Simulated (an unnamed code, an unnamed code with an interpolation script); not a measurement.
## GaS (P6_3/mmc): quasiparticle bands by Wannier interpolation

Aim: the G0W0 bands of GaS (P6_3/mmc) along the symmetry lines, with the gap off the mesh.

Calculated with the unnamed code; LDA, Wannier functions and G0W0, plane waves, PAW.

**What was measured.**

- Gap 3.05 eV: direct gap; 77 K; bulk crystal (earlier work) (quoted in “Vapor-liquid-solid growth of highly-mismatched semiconductor nanowires with high-fidelity van der Waals layer stacking”, 2022, arxiv:2211.03366).

- Gap 2.52 eV: optical gap from photocurrent edge; photoconductivity spectroscopy; bulk crystal (thick flake, 300-350 nm, on Au electrodes) (“Growth and Liquid-Phase Exfoliation of GaSe1−xSx Crystals”, 2022, pmc:9605154).

- Gap 2.58 eV: gap from photoconductivity onset (indirect); photoconductivity spectroscopy; 300 K; bulk crystal (layered crystal grown by chemical vapour transport with I2) (“Photoelectric Properties of GaS1−xSex (0 ≤ x ≤ 1) Layered Crystals”, 2024, pmc:11054839).

## 1. Starting point

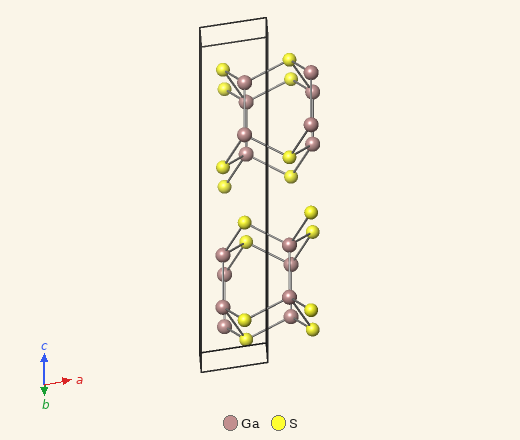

Start, viewed from a free direction; gallium pink, sulfur yellow. 2×2×1 cells are drawn.

The cell and positions come from the Crystallography Open Database and are kept as given unless a step says otherwise.

## 2. LDA bands

Levels along a band path, at the cheap level, show where the edges lie and whether the meshes to come will hold them.

This step: DFT, LDA, plane waves, PAW; PAW set soft_1.

The input, input.yaml:

```yaml
crystal:
  lattice:
    - [3.585, 0.0, 0.0]
    - [-1.7925, 3.1047010726, 0.0]
    - [0.0, 0.0, 15.5]
  atoms:
    - { symbol: Ga, position: [0.3333333333, 0.6666666667, 0.17] }
    - { symbol: Ga, position: [0.6666666667, 0.3333333333, 0.67] }
    - { symbol: Ga, position: [0.3333333333, 0.6666666667, 0.33] }
    - { symbol: Ga, position: [0.6666666667, 0.3333333333, 0.83] }
    - { symbol: S, position: [0.3333333333, 0.6666666667, 0.6] }
    - { symbol: S, position: [0.6666666667, 0.3333333333, 0.1] }
    - { symbol: S, position: [0.3333333333, 0.6666666667, 0.9] }
    - { symbol: S, position: [0.6666666667, 0.3333333333, 0.4] }
kpoints:
  mp_grid: { grid: [6, 6, 2] }
  band_path:
    path:
      - [[0.0, 0.0, 0.0], [0.5, 0.0, 0.0], [0.33333333, 0.33333333, 0.0], [0.0, 0.0, 0.0], [0.0, 0.0, 0.5], [0.5, 0.0, 0.5], [0.33333333, 0.33333333, 0.5], [0.0, 0.0, 0.5]]
      - [[0.5, 0.0, 0.5], [0.5, 0.0, 0.0]]
      - [[0.33333333, 0.33333333, 0.5], [0.33333333, 0.33333333, 0.0]]
    npoints: 10
hamiltonian:
  xc: lda
  pseudopotentials: { kind: paw, paw: { folder: soft_1 }, xc_functional: pbe }
scf:
  occupations: { method: fermi_dirac, width: 0.02 }
  n_extra_bands: 91
output:
  eigenvalues: true
  forces: true
  stress: true
  fatbands: true
  write_density: true
  write_potential: true
  elf: true
  volumetric_format: npy
```

Launch:

```console
$ dft run input.yaml --threads 3 --pin off --max-ram 92160MiB --backend cuda --events-out ev --progress --plain --runs-dir out --devices 1 --max-vram 13GiB
```

Numbers of over 12 decimals in the logs are rounded to 6 here.

What it wrote:

```text
scf.n_extra_bands = 91 over 38 filled bands (N_el = 76.0): the run solves 129 bands
GPUs: using 1 of 1 available (devices: 1).
Engine: dft, x86_64-unknown-linux-gnu
Pseudopotentials: kind: paw
Pseudopotential: Ga, paw, valence charge 13, recommended cutoff 420 eV (normal), soft_1/Ga.paw
Pseudopotential: S, paw, valence charge 6, recommended cutoff 420 eV (normal), soft_1/S.paw
Functional definition: SPW92
  exchange = slater_x
  correlation = pw_c
device memory: the entry about to start is reckoned to put 5.9 GiB on a device that reports 55.6 GiB free (of which the cap on the GPU budget leaves the run 13.0 GiB)
GPU FFT provider: cuFFT
GPU libraries: cuBLAS 13.8.2, cuFFT 12.4.0, cuSOLVER 12.3.4
Crystal: 8 atoms, lattice volume = 172.520 Å³
Basis set: ecut = 420 eV, 3333 PW (Γ)
Bands: 129, of which v1, the nominal top of the filled ones, is band 38 counted from 1 (37 counted from 0)
Symmetry: 24 space group operations
Space group: P63/mmc (ITA 194), of the structure as read, at distance tolerance 5.6e-5 Å
k-points: 14 of 72
Non-local potential: Ga, projectors of the file, l = 0: 2, l = 1: 2, l = 2: 3, l = 3: 1
Non-local potential: S, projectors of the file, l = 0: 2, l = 1: 2, l = 2: 1
PAW form: soft (Blöchl's): semilocal exchange-correlation on the pseudo side does not see the compensation charge
PAW frozen core: Ga, regenerated for the run's functional, and the local potential with it (the file was generated under x = pbe(κ = 0.804, μ = 0.219515), c = pbe(β = 0.066725))
PAW frozen core: S, regenerated for the run's functional, and the local potential with it (the file was generated under x = pbe(κ = 0.804, μ = 0.219515), c = pbe(β = 0.066725))
PAW one-centre angular grid: Ga, 590 points (default); XC on 64 Gauss nodes
PAW one-centre angular grid: S, 110 points (default); XC on 64 Gauss nodes
Initial density: superposition of atomic densities (chi_scale 0.1, normalization cell, long waves kept (reshape's long-wave potential 0.58 eV rms))
Initial wavefunctions: pseudopotential atomic-orbital guess
GPU buffer pool allocated for 62208 grid points (all kernels)
GPU transforms: local potential and band sums: pruned to the plane-wave sphere, on 24×24×108
Functional: x = slater, c = lda
SCF iter   1: F=—  HF=-18313.673263 eV  |F-HF|=—  |Δ(HF+E_count)|=         —  Δρ=4.93e-2  dr2=1.12e1  ethr=3.10e-3  ⟨swp⟩=5.8  Hψ=8997  notcnv=0  defer=756
preconditioner: auto → Resta (q_TF=auto, 2.380 Å⁻¹)  ε∞=1.7  [insulator: Δε(μ)=1.164 eV  Ē_g=29.427 eV  σ=0.020 eV  W_gap=1.00  n_scr=52 (ndim 8)  ℏωp=24.6 eV  f_vac=0.013  D(μ)=0.00/eV (n_scr^D=0)  ε∞_Penn≈1.7]
SCF iter   2: F=—  HF=-18311.903130 eV  |F-HF|=—  |Δ(HF+E_count)|=    1.77e0  Δρ=2.57e-2  dr2=2.91e0  ethr=3.10e-3  ⟨swp⟩=3.0  Hψ=2469  notcnv=0  defer=1215
SCF iter   3: F=—  HF=-18311.259341 eV  |F-HF|=—  |Δ(HF+E_count)|=   6.44e-1  Δρ=1.47e-2  dr2=2.38e-1  ethr=3.10e-3  ⟨swp⟩=1.2  Hψ=2093  notcnv=0  defer=1207
SCF iter   4: F=—  HF=-18311.182213 eV  |F-HF|=—  |Δ(HF+E_count)|=   7.71e-2  Δρ=1.92e-3  dr2=6.62e-3  ethr=3.14e-4  ⟨swp⟩=3.0  Hψ=1186  notcnv=0  defer=1211
SCF iter   5: F=—  HF=-18311.178706 eV  |F-HF|=—  |Δ(HF+E_count)|=   3.51e-3  Δρ=6.35e-4  dr2=5.44e-4  ethr=8.70e-6  ⟨swp⟩=2.0  Hψ=1190  notcnv=0  defer=1211
SCF iter   6: F=—  HF=-18311.178679 eV  |F-HF|=—  |Δ(HF+E_count)|=   2.75e-5  Δρ=2.49e-4  dr2=8.96e-5  ethr=7.15e-7  ⟨swp⟩=2.0  Hψ=1127  notcnv=0  defer=1211
SCF iter   7: F=—  HF=-18311.178779 eV  |F-HF|=—  |Δ(HF+E_count)|=   1.00e-4  Δρ=4.18e-5  dr2=5.71e-6  ethr=1.18e-7  ⟨swp⟩=2.1  Hψ=838  notcnv=0  defer=1211
SCF iter   8: F=—  HF=-18311.178778 eV  |F-HF|=—  |Δ(HF+E_count)|=   1.22e-6  Δρ=7.21e-6  dr2=1.74e-7  ethr=7.51e-9  ⟨swp⟩=2.0  Hψ=772  notcnv=0  defer=1211
SCF iter   9: F=-18311.178778 eV  HF=-18311.178778 eV  |F-HF|=2.79e-9  |Δ(HF+E_count)|=   6.39e-8  Δρ=1.57e-6  dr2=4.55e-9  ethr=1.32e-10  ⟨swp⟩=22.9  Hψ=20589  notcnv=0
SCF 1 converged in 9 iterations: F = -18311.178778 eV  dr2 = 4.55e-9
[...]
device memory: the entry about to start is reckoned to put 4.7 GiB on a device that reports 55.8 GiB free (of which the cap on the GPU budget leaves the run 13.0 GiB)
NSCF: frozen V_eff on 93 k-points
SCF converged after 9 iterations
Free energy (F): -18311.178778 eV
Harris-Foulkes:  -18311.178778 eV  (|F-HF|=2.79e-9)
Internal energy: -18311.178778 eV  (E = F + TS)
E sigma→0 (E₀):  -18311.178778 eV
Fermi energy:    6.793249 eV
--- Per-component energies (eV) ---
  E_band       = -341.476846
  E_kinetic    = 869.918220
  E_local      = -7941.407540  (includes V_loc(G=0)·N_el)
  E_nonlocal   = -223.208175
  E_hartree    = 4594.208311
  E_xc         = -603.387013
  E_vxc        = -555.304565  (∫ρ·V_xc dr)
  E_paw        = -9969.055627  (= ΣΔE_a)
  E_vpaw       = -1679.889386  (= ΣTr[D̂ρ^β])
  E_aug_tail   = -0.000885  (compensation charges beyond the density's cutoff)
  E_ewald      = -5045.772784
  E_core_change = 7.526716  (= ΣΔE_core)
  E_smearing   = -0.000000  (= −TS)
  E_closure    = -0.000000  (closes the sum)
  Σ components = -18311.178778   (vs F -18311.178778, Δ=0.00e0)
--- Forces (eV/Å), atoms counted from 1 ---
  atom   1  Ga    -0.00000000     0.00000000     0.16225014
  atom   2  Ga     0.00000000    -0.00000000     0.16225014
  atom   3  Ga     0.00000000     0.00000000    -0.16225014
  atom   4  Ga    -0.00000000    -0.00000000    -0.16225014
  atom   5  S      0.00000000    -0.00000000     0.26217536
  atom   6  S      0.00000000     0.00000000     0.26217536
  atom   7  S      0.00000000    -0.00000000    -0.26217536
  atom   8  S      0.00000000     0.00000000    -0.26217536
  max |Σ_I F_I| component: 1.39e-17 eV/Å
--- Stress (GPa, compression-positive) ---
       -2.711125       0.000000       0.000000
       -0.000000      -2.711125       0.000000
        0.000000       0.000000      -3.401430
  P = ⅓ Tr σ = -2.9412 GPa (-29.412 kbar)
--- Band table (eV; the first three rows and the last of 14) ---
  k-point 0: bands = [... 34 lower, 4.5788, 4.6740, 4.6740, 6.0988, 7.5001, 8.2526, 8.7273, 8.9399, ... 87 higher]
  k-point 1: bands = [... 34 lower, 4.6432, 4.6432, 5.3171, 5.3171, 7.9858, 7.9858, 8.8146, 8.8146, ... 87 higher]
  k-point 2: bands = [... 34 lower, 4.1903, 4.3292, 4.9752, 5.8807, 8.6437, 8.9373, 9.0274, 9.3196, ... 87 higher]
  k-point 13: bands = [... 34 lower, 3.5139, 3.5139, 4.2361, 4.2361, 7.9782, 7.9782, 8.9914, 8.9914, ... 87 higher]
```

Elapsed: 17 s, on 1 × NVIDIA H100 80GB HBM3 (shared by 6 runs) with 3 threads of AMD EPYC 7R13 (Zen 3), shared host; peak memory 1.1 GiB.

Reading the cycles: dr2 is the Hartree energy of the density residual (eV), the measure of convergence; HF is the Harris–Foulkes estimate of the energy, which meets the free energy F at convergence.

This step gave:

| Quantity | Value |
| --- | --- |
| pressure | -2.941 GPa |
| filled bands | 38 |
| gap | 1.401 eV |
| valence top at | Γ |
| conduction bottom at | Γ |
| least direct gap | 1.401 eV |

The gap is direct, at Γ.

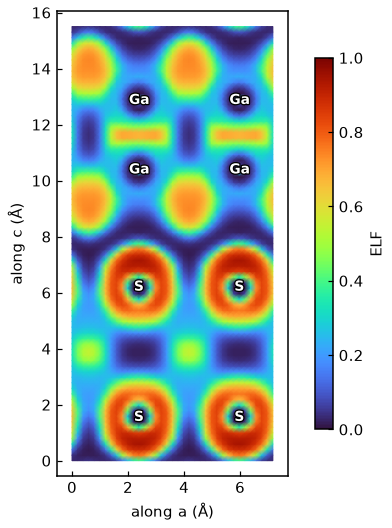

ELF in the ac plane at fractional y = 0.333, with atoms of Ga and S within 0.2 Å of it. It is the smooth field of the valence electrons, not physical close to the nuclei.

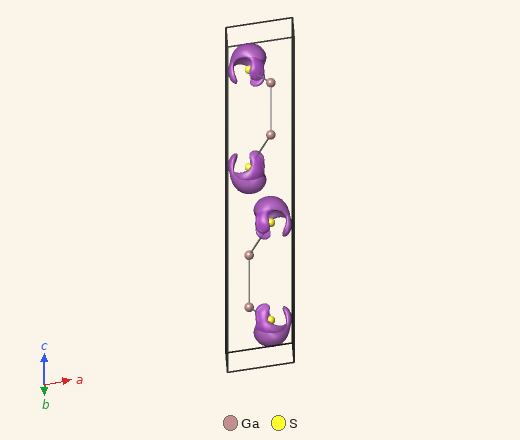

Surface of ELF = 0.85.

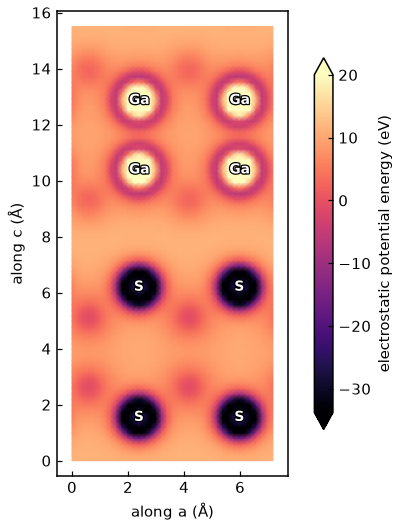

Electrostatic potential energy in the ac plane at fractional y = 0.333, with atoms of Ga and S within 0.2 Å of it. With pseudopotentials it is smooth inside the atoms' cores, unlike the true potential.

## 3. Wannier functions (Ga:4s Ga:4p S:3p) on 12×12×4

Localised functions give a small Hamiltonian that interpolates between mesh points at no cost.

This step: maximally localised Wannier functions, LDA, plane waves, PAW; PAW set soft_1.

input.yaml, the sections that differ from step 2:

```yaml
kpoints:
  mp_grid: { grid: [6, 6, 2] }
scf:
  occupations: { method: fixed }
  n_extra_bands: 91
output:
  wannier:
    kmesh: [12, 12, 4]
    projections:
      - { species: Ga, l: s, shell: 4 }
      - { species: Ga, l: p, shell: 4 }
      - { species: S, l: p, shell: 3 }
    minimise: true
    write_hr: true
    seedname: w
    conv_tol: 1.0e-06
    max_iter: 20000
    stability_check: false
    disentanglement:
      window: [-1.71, 16.25]
      frozen_window: [-1.71, 10.5]
      conv_tol: 1.0e-08
# crystal, hamiltonian: as in step 2
```

What it wrote:

```text
[...]
GPUs: using 1 of 1 available (devices: 1).
[...]
GPU FFT provider: cuFFT
GPU libraries: cuBLAS 13.8.2, cuFFT 12.4.0, cuSOLVER 12.3.4
Crystal: 8 atoms, lattice volume = 172.520 Å³
Basis set: ecut = 420 eV, 3333 PW (Γ)
Bands: 129, of which v1, the nominal top of the filled ones, is band 38 counted from 1 (37 counted from 0)
Symmetry: 24 space group operations
[...]
k-points: 14 of 72
[...]
GPU buffer pool allocated for 62208 grid points (all kernels)
[...]
SCF iter   1: F=—  HF=-18313.673971 eV  |F-HF|=—  |Δ(HF+E_count)|=         —  Δρ=4.93e-2  dr2=1.12e1  ethr=3.10e-3  ⟨swp⟩=4.7  Hψ=6318  notcnv=0  defer=1232
[...]
SCF iter   9: F=-18311.178778 eV  HF=-18311.178778 eV  |F-HF|=3.58e-9  |Δ(HF+E_count)|=   4.98e-8  Δρ=1.59e-6  dr2=3.90e-9  ethr=1.32e-10  ⟨swp⟩=14.7  Hψ=15853  notcnv=0
SCF 1 converged in 9 iterations: F = -18311.178778 eV  dr2 = 3.90e-9
[...]
NSCF: frozen V_eff on 14 k-points
the band table was solved once the SCF had ended and its energy, with any forces and stress, was formed, with the checks that follow a solve (6719 applications of the Hamiltonian). They found nothing against the state; the energy, forces and stress were not computed again (output.eigenvalues in the input reference)
[...]
the Wannier pass solved 61 of the 576 points of its mesh, and has the states at the others by symmetry: states obtained by the crystal's operations at points that were solved too leave a residual of 4.53e-13 eV (read by the count's bands and the next), within 6.67e-6 eV
SCF converged after 9 iterations
Free energy (F): -18311.178778 eV
[...]
Internal energy: -18311.178778 eV  (E = F + TS)
E sigma→0 (E₀):  -18311.178778 eV
Fermi energy:    6.098772 eV
[...]
--- Band table (eV; the first three rows and the last of 14) ---
  k-point 0: bands = [... 34 lower, 4.5788, 4.6740, 4.6740, 6.0988, 7.5002, 8.2526, 8.7273, 8.9400, ... 87 higher]
  k-point 1: bands = [... 34 lower, 4.6432, 4.6432, 5.3171, 5.3171, 7.9858, 7.9858, 8.8146, 8.8146, ... 87 higher]
  k-point 2: bands = [... 34 lower, 4.1903, 4.3292, 4.9752, 5.8808, 8.6437, 8.9374, 9.0274, 9.3196, ... 87 higher]
  k-point 13: bands = [... 34 lower, 3.5139, 3.5139, 4.2361, 4.2361, 7.9782, 7.9782, 8.9914, 8.9914, ... 87 higher]
Wannier search: line search 1 of at most 20000: gauge-dependent spread (as the search counts it) 21.7216256 Å², largest recent change 1.5e0 Å² against conv_tol 1.0e-6 Å², 0 stops escaped
[...]
WARN: <dir> 2752 periodic images of 2752 elements of H(R) lie 4.88e-4 to 1.95e-3 Å beyond their element's nearest image, near the 9.77e-4 Å window within which an element is shared among its images; whether they share it moves the interpolated H(k) by 1.8e-3 eV (Frobenius norm, root mean square over the Brillouin zone); at the model's own mesh points H(k) does not change
```

Elapsed: 2.1 min, on 1 × NVIDIA H100 80GB HBM3 (shared by 6 runs) with 3 threads; peak memory 2.3 GiB.

Numbers from this step:

```yaml
gauge_invariant_spread: 77.25 Å²
diagonal_spread: 0.6119 Å²
off_diagonal_spread: 8.785 Å²
total_spread: 86.64 Å²
least_projectability: 0.1267
localisation_steps: 2966
disentanglement_steps: 247
r_m_s_interpolation_error: 0.001423 eV
r_m_s_error_near_the_gap: 0.001919 eV
```

Near the gap the model misses directly solved bands by 1.9 meV r.m.s. and by 18 meV at most in the window tested. This tests the starting bands, not the corrections carried with them.

Wannier functions, by row:

```
function   x (Å)  y (Å)  z (Å)  spread (Å²)  nearest atom  distance (Å)
       1    0.63  2.433  2.784        3.645           Ga1         0.742
       2   2.422  0.671  10.53        3.645           Ga2         0.742
       3    0.63  2.433  4.966        3.645           Ga3         0.742
       4   2.422  0.671  12.72        3.645           Ga4         0.742
       5       0   2.07  1.863        4.296           Ga1         0.772
       6   -0.63  2.433  2.784        3.645           Ga1         0.742
       7       0  1.342  2.785         3.65           Ga1         0.744
       8   1.793  1.035  9.613        4.296           Ga2         0.772
       9   1.163  0.671  10.53        3.645           Ga2         0.742
      10   1.793  1.763  10.54         3.65           Ga2         0.744
      11       0   2.07  5.887        4.296           Ga3         0.772
      12   -0.63  2.433  4.966        3.645           Ga3         0.742
      13       0  1.342  4.965         3.65           Ga3         0.744
      14   1.793  1.035  13.64        4.296           Ga4         0.772
      15   1.163  0.671  12.72        3.645           Ga4         0.742
      16   1.793  1.763  12.71         3.65           Ga4         0.744
      17   0.002   2.14  9.124        2.126            S5         0.189
      18  -0.003  2.169  9.258        2.163            S5         0.108
      19       0  1.899   9.23        2.136            S5         0.185
      20   1.795  0.965  1.374        2.126            S6         0.189
      21    1.79  0.935  1.508        2.163            S6         0.108
      22   1.793  1.206   1.48        2.136            S6         0.185
      23   0.002   2.14  14.13        2.126            S7         0.189
      24  -0.002  2.169  13.99        2.163            S7         0.108
      25       0  1.899  14.02        2.136            S7         0.185
      26   1.795  0.965  6.376        2.126            S8         0.189
      27    1.79  0.935  6.242        2.163            S8         0.108
      28   1.793  1.206   6.27        2.136            S8         0.185
```

Frozen up to 4.40 eV; above it the model need not follow the bands. The electronic bands at the labelled points (eV, zero at the valence-band top):

| point | band 35 | band 36 | band 37 | band 38 | band 39 | band 40 | band 41 | band 42 |
| --- | --- | --- | --- | --- | --- | --- | --- | --- |
| Γ | -1.52 | -1.42 | -1.42 | 0.00 | 1.40 | 2.15 | 2.63 | 2.84 |
| M | -2.60 | -2.38 | -2.26 | -1.67 | 1.43 | 1.46 | 1.93 | 2.19 |
| K | -2.38 | -2.38 | -2.00 | -2.00 | 1.64 | 2.20 | 3.01 | 3.01 |
| Γ | -1.52 | -1.42 | -1.42 | 0.00 | 1.40 | 2.15 | 2.63 | 2.84 |
| A | -1.46 | -1.46 | -0.78 | -0.78 | 1.89 | 1.89 | 2.72 | 2.72 |
| L | -2.60 | -2.60 | -1.97 | -1.97 | 1.63 | 1.63 | 1.86 | 1.86 |
| H | -2.58 | -2.58 | -1.86 | -1.86 | 1.88 | 1.88 | 2.89 | 2.89 |
| A | -1.46 | -1.46 | -0.78 | -0.78 | 1.89 | 1.89 | 2.72 | 2.72 |
| jump to L | -2.60 | -2.60 | -1.97 | -1.97 | 1.63 | 1.63 | 1.86 | 1.86 |
| M | -2.60 | -2.38 | -2.26 | -1.67 | 1.43 | 1.46 | 1.93 | 2.19 |
| jump to H | -2.58 | -2.58 | -1.86 | -1.86 | 1.88 | 1.88 | 2.89 | 2.89 |
| K | -2.38 | -2.38 | -2.00 | -2.00 | 1.64 | 2.20 | 3.01 | 3.01 |

The same for Kohn-Sham, solved directly:

```
point  band 35  band 36  band 37  band 38  band 39  band 40  band 41  band 42
    Γ    -1.52    -1.42    -1.42     0.00     1.40     2.15     2.63     2.84
    M    -2.60    -2.38    -2.26    -1.67     1.43     1.46     1.93     2.19
    K    -2.38    -2.38    -2.00    -2.00     1.64     2.20     3.01     3.01
    Γ    -1.52    -1.42    -1.42     0.00     1.40     2.15     2.63     2.84
    A    -1.46    -1.46    -0.78    -0.78     1.89     1.89     2.72     2.72
    L    -2.60    -2.60    -1.97    -1.97     1.63     1.63     1.86     1.86
    H    -2.58    -2.58    -1.86    -1.86     1.88     1.88     2.89     2.89
    A    -1.46    -1.46    -0.78    -0.78     1.89     1.89     2.72     2.72
    L    -2.60    -2.60    -1.97    -1.97     1.63     1.63     1.86     1.86
    M    -2.60    -2.38    -2.26    -1.67     1.43     1.46     1.93     2.19
    H    -2.58    -2.58    -1.86    -1.86     1.88     1.88     2.89     2.89
    K    -2.38    -2.38    -2.00    -2.00     1.64     2.20     3.01     3.01
```

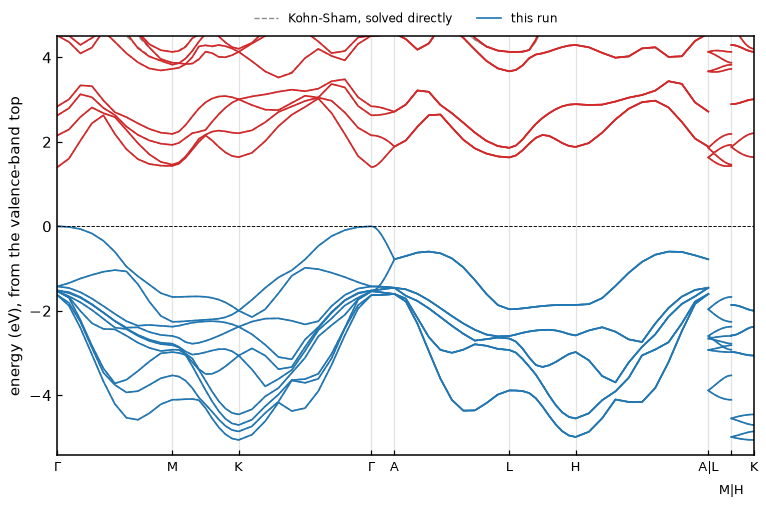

Electronic bands along the path; lines of filled and empty bands in two colours; dashed: Kohn-Sham, solved directly.

(Continued in part 2 of 2.)

[Paths, hosts, dates, memory and timing lines, banners, echoed tables and standing remarks are left out of the program output.]

[Logs are printed without paths, hosts, clocks, repeated set-up lines and the standing remarks that a program may print on its own settings, such as how far it seeks lower states.]

[Runs of the session that timed out or met a known fault of the program may be left out.]

[Hosts, paths, dates, database ids (printed as entryN), source tags and the programs' standing remarks are cut or masked in the printed files.]
